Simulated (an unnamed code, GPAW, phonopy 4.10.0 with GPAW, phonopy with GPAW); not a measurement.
# CaHg (Pm-3m): zone-centre modes from displaced atoms

Is this structure of CaHg (Pm-3m) stable at the zone centre?

Program: GPAW 26.7.0. Level of theory: DFT LDA, scalar-relativistic, plane waves, GPAW PAW setups (first level). Results are calculated unless marked as measured.

### 1. Set-up

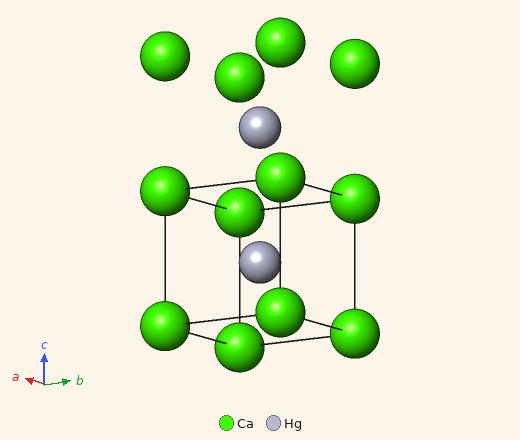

The cell as given, from a free direction (calcium green, mercury light grey). 1×1×2 cells are drawn. Some periodic images of atoms are drawn too.

### 2. A probe with smearing

A cheap run with smearing and empty bands tells whether the crystal has a gap, which sets the smearing width and the k meshes later on.

This step: DFT LDA, scalar-relativistic, plane waves, PAW (unnamed code).

Contents of input.yaml:

```yaml
crystal:
  lattice:
    - [3.75465468, 0.0, 0.0]
    - [0.0, 3.75465468, 0.0]
    - [0.0, 0.0, 3.75465468]
  atoms:
    - { symbol: Ca, position: [0.0, 0.0, 0.0] }
    - { symbol: Hg, position: [0.5, 0.5, 0.5] }
kpoints:
  mp_grid: { grid: [6, 6, 6] }
hamiltonian:
  xc: lda
scf:
  occupations: { method: gaussian, width: 0.1 }
output:
  forces: true
  stress: true
  eigenvalues: true
```

The run is started by

```bash
> dft run input.yaml --threads 2 --pin off --max-ram 5120MiB --backend cpu --events-out ev --progress --plain --runs-dir out
```

Numbers of over 12 decimals in the logs are rounded to 6 here.

What it wrote:

```text
Engine: dft, aarch64-unknown-linux-gnu
Pseudopotentials: kind: paw
Pseudopotential: Ca, paw, valence charge 10, recommended cutoff 420 eV (normal), Ca.paw
Pseudopotential: Hg, paw, valence charge 20, recommended cutoff 420 eV (normal), Hg.paw
Functional definition: SPW92
  exchange = slater_x
  correlation = pw_c
Crystal: 2 atoms, lattice volume = 52.931 Å³
Basis set: ecut = 420 eV, 1021 PW (Γ)
Bands: 19, of which v1, the nominal top of the filled ones, is band 15 counted from 1 (14 counted from 0)
Symmetry: 48 space group operations
Space group: Pm-3m (ITA 221), of the structure as read, at distance tolerance 3.8e-5 Å
k-points: 20 of 216
Non-local potential: Ca, projectors of the file, l = 0: 3, l = 1: 2, l = 2: 2
Non-local potential: Hg, projectors of the file, l = 0: 3, l = 1: 2, l = 2: 2, l = 3: 1
PAW form: soft (Blöchl's): semilocal exchange-correlation on the pseudo side does not see the compensation charge
[...]
E_ewald      = -3335.470038
  E_core_change = 0.859259  (= ΣΔE_core)
  E_smearing   = -0.013206  (= −TS)
  E_closure    = 0.000000  (closes the sum)
  Σ components = -15296.327208   (vs F -15296.327208, Δ=0.00e0)
--- Forces (eV/Å), atoms counted from 1 ---
  atom   1  Ca    -0.00000000     0.00000000     0.00000000
  atom   2  Hg     0.00000000     0.00000000     0.00000000
  max |Σ_I F_I| component: 5.46e-29 eV/Å
--- Stress (GPa, compression-positive) ---
       -2.932050       0.000000       0.000000
       -0.000000      -2.932050       0.000000
        0.000000       0.000000      -2.932050
  P = ⅓ Tr σ = -2.9321 GPa (-29.321 kbar)
--- Band table (eV; the first three rows and the last of 20) ---
  k-point 0: bands = [... 11 lower, 3.7576, 3.7576, 3.7576, 12.4535, 12.4535, 15.0751, 15.0751, 15.0751]
  k-point 1: bands = [... 11 lower, 3.7243, 3.7250, 3.7671, 11.6927, 12.4342, 13.9412, 13.9412, 14.3907]
  k-point 2: bands = [... 11 lower, 3.6590, 3.7863, 4.7760, 9.4585, 12.3935, 13.1959, 13.1959, 14.9665]
  k-point 19: bands = [... 11 lower, 4.0692, 4.0692, 8.8387, 9.9889, 9.9889, 9.9889, 15.7584, 15.7584]
[key lines of the parts left out:]
SCF converged after 6 iterations
Free energy (F): -15296.327208 eV
Fermi energy:    10.714069 eV
```

The job ended after 0.61 s (2 threads of Arm Neoverse V2, shared host; peak memory 0.28 GiB; 1.1 s of CPU time).

Numbers from this step:

| Property | Result |
| --- | --- |
| pressure | -2.932 GPa |
| volume per atom | 26.47 Å³ |
| gap on the k-mesh | 0 eV |

No gap opens on this mesh, so smearing is kept; the start stands at -2.9 GPa.

### 3. The level's own cell, GPAW LDA

A level has its own equilibrium cell, which is sought here. Plane waves don't move with the atoms and converge with the cutoff; the PAW setups add fixed atomic parts.

This step: DFT LDA, scalar-relativistic, plane waves, GPAW PAW setups (GPAW 26.7.0).

Contents of relax.py:

```python
import os
import numpy as np
from ase.io import read, write
from gpaw import GPAW, PW, FermiDirac
from ase.constraints import FixSymmetry
from ase.optimize import BFGS
from ase.filters import FrechetCellFilter

def calculator(label):
    return GPAW(mode=PW(400), xc='LDA', kpts={'size': (10, 10, 10), 'gamma': True}, occupations=FermiDirac(0.1),
                convergence={'forces': 1e-4, 'density': 1e-7}, maxiter=200, txt=label + '.txt')

atoms = read('POSCAR')
atoms.set_constraint(FixSymmetry(atoms, symprec=1e-3))
atoms.calc = calculator('relax')
opt = BFGS(FrechetCellFilter(atoms), trajectory='relax.traj')
if not opt.run(fmax=0.002, steps=80):
    raise RuntimeError('relaxation not converged')
print('cell', atoms.cell.cellpar().round(4), 'volume per atom', round(atoms.get_volume() / len(atoms), 4))
```

Contents of POSCAR:

```
Ca Hg
 1.0000000000000000
     3.7546546799999998    0.0000000000000000    0.0000000000000000
     0.0000000000000000    3.7546546799999998    0.0000000000000000
     0.0000000000000000    0.0000000000000000    3.7546546799999998
 Ca  Hg 
   1   1
Direct
  0.0000000000000000  0.0000000000000000  0.0000000000000000
  0.5000000000000000  0.5000000000000000  0.5000000000000000
```

The run is started by

```bash
> mpirun -n 2 gpaw python relax.py
```

What it wrote:

```text
[clock times left out]
Step          Energy          fmax
BFGS:    0       -5.296362        0.751366
BFGS:    1       -5.309169        0.650643
BFGS:    2       -5.306635        0.135614
BFGS:    3       -5.319636        0.015014
BFGS:    4       -5.318331        0.001082
cell [ 3.6268  3.6268  3.6268 90.     90.     90.    ] volume per atom 23.8524
cell [ 3.6268  3.6268  3.6268 90.     90.     90.    ] volume per atom 23.8524
```

The steps of the relaxation:

```csv
step,energy less that of the first step (eV),volume (Å³)
1,0.0000,52.93
2,-0.0128,52.09
3,-0.0103,46.94
4,-0.0233,47.79
5,-0.0220,47.70
```

```csv
"conventional cell, symmetrised",before,after,change
a (Å),3.755,3.627,-3.4 %
b (Å),3.755,3.627,-3.4 %
c (Å),3.755,3.627,-3.4 %
volume (Å³/atom),26.47,23.85,-9.9 %
```

Final coordinates:

```
Ca Hg
1.0
     3.62678    0.00000    0.00000
     0.00000    3.62678    0.00000
     0.00000    0.00000    3.62678
Ca Hg
1 1
Direct
  0.00000 0.00000 0.00000
  0.50000 0.50000 0.50000
```

Worked out from the results:

| Item | Value |
| --- | --- |
| volume per atom | 23.85 Å³ |

The free energy falls by 11.0 meV an atom, and the optimiser's largest gradient, the cell's included, ends at 0.001 eV/Å.

### 4. Forces on displaced atoms, GPAW LDA (own cell)

At the zone centre all cells move alike, so single atoms of the unit cell are moved, by 0.03 Å along the few directions that symmetry leaves unlike.

Contents of forces.py:

```python
import os
import numpy as np
from ase.io import read, write
from gpaw import GPAW, PW, FermiDirac
from glob import glob
from ase.parallel import parprint, world

def calculator(label):
    return GPAW(mode=PW(400), xc='LDA', kpts={'size': (10, 10, 10), 'gamma': True}, occupations=FermiDirac(0.1),
                convergence={'forces': 1e-4, 'density': 1e-7}, maxiter=200, txt=label + '.txt')

forces = []
for name in sorted(glob('POSCAR-*')):
    atoms = read(name, format='vasp')
    atoms.calc = calculator(name.replace('POSCAR', 'disp'))
    forces.append(atoms.get_forces())
    parprint(name, 'energy', round(atoms.get_potential_energy(), 6), 'eV  largest force', round(float(abs(forces[-1]).max()), 5), 'eV/A', flush=True)
if world.rank == 0:
    np.save('forces.npy', np.array(forces))
```

Contents of POSCAR:

```
Ca Hg
 1.0000000000000000
     3.6267770999999991    0.0000000000000000    0.0000000000000000
     0.0000000000000000    3.6267770999999991    0.0000000000000000
     0.0000000000000000    0.0000000000000000    3.6267770999999991
 Ca  Hg 
   1   1
Direct
  0.0000000000000000  0.0000000000000000  0.0000000000000000
  0.5000000000000000  0.5000000000000000  0.5000000000000000
```

Contents of displace.py:

```python
import phonopy
from phonopy.interface.calculator import read_crystal_structure, write_supercells_with_displacements

cell, info = read_crystal_structure('POSCAR', interface_mode='vasp')
ph = phonopy.Phonopy(cell, supercell_matrix=[1, 1, 1], primitive_matrix='P')
ph.generate_displacements(distance=0.03)
write_supercells_with_displacements('vasp', ph.supercell, ph.supercells_with_displacements)
ph.save('phonopy_disp.yaml')
print(len(ph.supercells_with_displacements), 'displaced supercells of', len(ph.supercell), 'atoms')
```

The run is started by

```bash
> python displace.py
> mpirun -n 2 gpaw python forces.py
```

What it wrote:

```text
POSCAR-001 energy -5.301204 eV  largest force 0.08399 eV/A
POSCAR-002 energy -5.301203 eV  largest force 0.08403 eV/A
```

The largest force component is 0.084 eV/Å.

### 5. Force constants by phonopy, GPAW LDA (own cell)

Forces over shifts give the constants, symmetry fills in the rest, and the drift of the forces is removed so that the acoustic modes vanish at Γ.

Contents of phonons.py:

```python
import numpy as np
import phonopy

ph = phonopy.load('phonopy_disp.yaml', produce_fc=False, is_nac=False)
f = np.load('forces.npy')
ph.forces = f - f.mean(axis=1, keepdims=True)
ph.produce_force_constants()
ph.symmetrize_force_constants()
ph.run_qpoints([[0, 0, 0]])
print('THz', np.round(ph.qpoints.frequencies[0], 3))
ph.set_irreps([0, 0, 0], degeneracy_tolerance=0.05)
ph.show_irreps()
```

The run is started by

```bash
> python phonons.py
```

What it wrote:

```text
THz [0.    0.    0.    4.526 4.526 4.526]

-------------------------------
  Irreducible representations
-------------------------------
q-point: [0. 0. 0.]
Point group: m-3m
Point group at q-point: m-3m

Original rotation matrices:

     1         2         3         4         5         6
 --------  --------  --------  --------  --------  --------
  1  0  0  -1  0  0   0 -1  0   0  1  0  -1  0  0   1  0  0
  0  1  0   0 -1  0   1  0  0  -1  0  0   0 -1  0   0  1  0
  0  0  1   0  0 -1   0  0  1   0  0 -1   0  0  1   0  0 -1

     7         8         9        10        11        12
 --------  --------  --------  --------  --------  --------
  0  1  0   0 -1  0   1  0  0  -1  0  0   0 -1  0   0  1  0
 -1  0  0   1  0  0   0 -1  0   0  1  0  -1  0  0   1  0  0
  0  0  1   0  0 -1   0  0 -1   0  0  1   0  0 -1   0  0  1

    13        14        15        16        17        18
 --------  --------  --------  --------  --------  --------
 -1  0  0   1  0  0   0  1  0   0 -1  0   0  0  1   0  0 -1
  0  1  0   0 -1  0   1  0  0  -1  0  0   1  0  0  -1  0  0
  0  0 -1   0  0  1   0  0 -1   0  0  1   0  1  0   0 -1  0

    19        20        21        22        23        24
 --------  --------  --------  --------  --------  --------
  0  0  1   0  0 -1   0  0  1   0  0 -1   0  0  1   0  0 -1
  0 -1  0   0  1  0  -1  0  0   1  0  0   0  1  0   0 -1  0
  1  0  0  -1  0  0   0 -1  0   0  1  0  -1  0  0   1  0  0

    25        26        27        28        29        30
 --------  --------  --------  --------  --------  --------
  0  0 -1   0  0  1   0  0 -1   0  0  1   0  0 -1   0  0  1
  1  0  0  -1  0  0   0 -1  0   0  1  0  -1  0  0   1  0  0
  0 -1  0   0  1  0  -1  0  0   1  0  0   0  1  0   0 -1  0

    31        32        33        34        35        36
 --------  --------  --------  --------  --------  --------
  0  0 -1   0  0  1   0  1  0   0 -1  0   1  0  0  -1  0  0
[...]
37        38        39        40        41        42
 --------  --------  --------  --------  --------  --------
[...]
43        44        45        46        47        48
 --------  --------  --------  --------  --------  --------
[...]
Transformation matrix:

 1.000  0.000  0.000
 0.000  1.000  0.000
 0.000  0.000  1.000

Rotation matrices after transformation matrix:

     E         i        C4        S4       C4^2       sgh
 --------  --------  --------  --------  --------  --------
[...]
C4        S4       C4^2       sgh       C2        sgd
 --------  --------  --------  --------  --------  --------
[...]
C4^2       sgh       C2        sgd       C3        S6
 --------  --------  --------  --------  --------  --------
[...]
C2        sgd       C3        S6        C4        S4
 --------  --------  --------  --------  --------  --------
[...]
C3        S6        C2        sgd       C3        S6
 --------  --------  --------  --------  --------  --------
[...]
C4        S4        C3        S6        C4        S4
 --------  --------  --------  --------  --------  --------
[...]
0  1  0   0 -1  0   0  0  1   0  0 -1   0  0  1   0  0 -1
  1  0  0  -1  0  0   1  0  0  -1  0  0   0 -1  0   0  1  0

    C3        S6        C2        sgd       C3        S6
 --------  --------  --------  --------  --------  --------
  0 -1  0   0  1  0  -1  0  0   1  0  0   0 -1  0   0  1  0
  0  0  1   0  0 -1   0  0  1   0  0 -1   0  0 -1   0  0  1
 -1  0  0   1  0  0   0  1  0   0 -1  0   1  0  0  -1  0  0

    C2        sgd       C3        S6        C4        S4
 --------  --------  --------  --------  --------  --------
 -1  0  0   1  0  0   0  1  0   0 -1  0   1  0  0  -1  0  0
  0  0 -1   0  0  1   0  0 -1   0  0  1   0  0 -1   0  0  1
  0 -1  0   0  1  0  -1  0  0   1  0  0   0  1  0   0 -1  0

Character table:

  1 (   0.000): T1u
    ( 3,   0.0) ( 3, 180.0) ( 1,   0.0) ( 1, 180.0) ( 1, 180.0) ( 1,   0.0)
    ( 1,   0.0) ( 1, 180.0) ( 1, 180.0) ( 1,   0.0) ( 1, 180.0) ( 1,   0.0)
    ( 1, 180.0) ( 1,   0.0) ( 1, 180.0) ( 1,   0.0) ( 0,   0.0) ( 0,   0.0)
    ( 1, 180.0) ( 1,   0.0) ( 0,   0.0) ( 0,   0.0) ( 1,   0.0) ( 1, 180.0)
    ( 0,   0.0) ( 0,   0.0) ( 1, 180.0) ( 1,   0.0) ( 0,   0.0) ( 0,   0.0)
    ( 1,   0.0) ( 1, 180.0) ( 0,   0.0) ( 0,   0.0) ( 1,   0.0) ( 1, 180.0)
    ( 0,   0.0) ( 0,   0.0) ( 1, 180.0) ( 1,   0.0) ( 0,   0.0) ( 0,   0.0)
    ( 1, 180.0) ( 1,   0.0) ( 0,   0.0) ( 0,   0.0) ( 1,   0.0) ( 1, 180.0)

  4 (   4.526): T1u
    ( 3,   0.0) ( 3, 180.0) ( 1,   0.0) ( 1, 180.0) ( 1, 180.0) ( 1,   0.0)
    ( 1,   0.0) ( 1, 180.0) ( 1, 180.0) ( 1,   0.0) ( 1, 180.0) ( 1,   0.0)
    ( 1, 180.0) ( 1,   0.0) ( 1, 180.0) ( 1,   0.0) ( 0,   0.0) ( 0,   0.0)
    ( 1, 180.0) ( 1,   0.0) ( 0,   0.0) ( 0,   0.0) ( 1,   0.0) ( 1, 180.0)
    ( 0,   0.0) ( 0,   0.0) ( 1, 180.0) ( 1,   0.0) ( 0,   0.0) ( 0,   0.0)
    ( 1,   0.0) ( 1, 180.0) ( 0,   0.0) ( 0,   0.0) ( 1,   0.0) ( 1, 180.0)
    ( 0,   0.0) ( 0,   0.0) ( 1, 180.0) ( 1,   0.0) ( 0,   0.0) ( 0,   0.0)
    ( 1, 180.0) ( 1,   0.0) ( 0,   0.0) ( 0,   0.0) ( 1,   0.0) ( 1, 180.0)
```

Numbers from this step:

```
highest optical zone-centre mode (no LO-TO term) : 151.0 cm⁻¹
lowest optical zone-centre mode                  : 151.0 cm⁻¹
```

No LO-TO term; unit eigenvectors of the mass-weighted matrix. The modes at Γ (shares of kinetic energy by element, %):

```csv
mode,frequency (cm⁻¹),symmetry,Ca %,Hg %
1,0.0,T1u,17,83
2,0.0,T1u,17,83
3,0.0,T1u,17,83
4,151.0,T1u,83,17
5,151.0,T1u,83,17
6,151.0,T1u,83,17
```

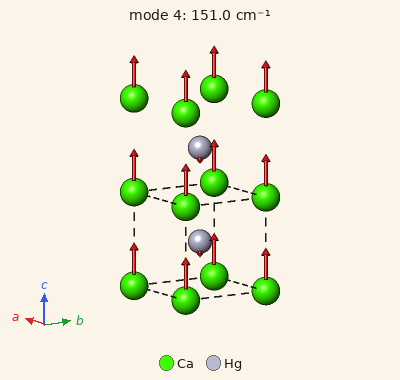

Displacement patterns of mode 4 at Γ; arrows are exaggerated. 1×1×2 cells are drawn. Some periodic images of atoms are drawn too.

The lowest optical mode at Γ lies at 151 cm⁻¹.

### 6. Outcome

| Item | Value |
| --- | --- |
| space group after relaxation | Pm-3m |
| highest optical zone-centre mode (no LO-TO term) (first level) | 151.0 cm⁻¹ |

With GPAW LDA the optical modes of CaHg at the zone centre lie at 151 cm⁻¹, so it is stable at Γ. Run on this crystal but set aside and not shown: SIESTA LDA SZP (a grid too coarse for forces; it missed the first level by 19 % in the root mean square); CP2K LDA DZVP-MOLOPT-SR-GTH (Gaussian sets with semicore s-block shells gave wrong forces in tests; it missed the first level by 0.27 % in the root mean square). These are harmonic frequencies at zero temperature: anharmonic shifts and linewidths and thermal expansion are left out. Spin-orbit coupling is left out, which can matter for the heavy elements here. In a metal the frequencies hang on the k mesh and the smearing, most of all near Kohn anomalies. The structure comes from a database and need not be the phase that is stable at ambient conditions. The electrons are smeared by 0.1 eV in the forces, which acts like an electron temperature; in a metal or semimetal, modes can move by several per cent with it and with the k mesh.

[Host names and launcher messages were left out of these logs when they were recorded.]

[Logs are printed without paths, hosts, clocks, repeated set-up lines and the standing remarks that a program may print on its own settings, such as how far it seeks lower states.]

[Hosts, paths, dates, database ids (printed as entryN), source tags and the programs' standing remarks are cut or masked in the printed files.]
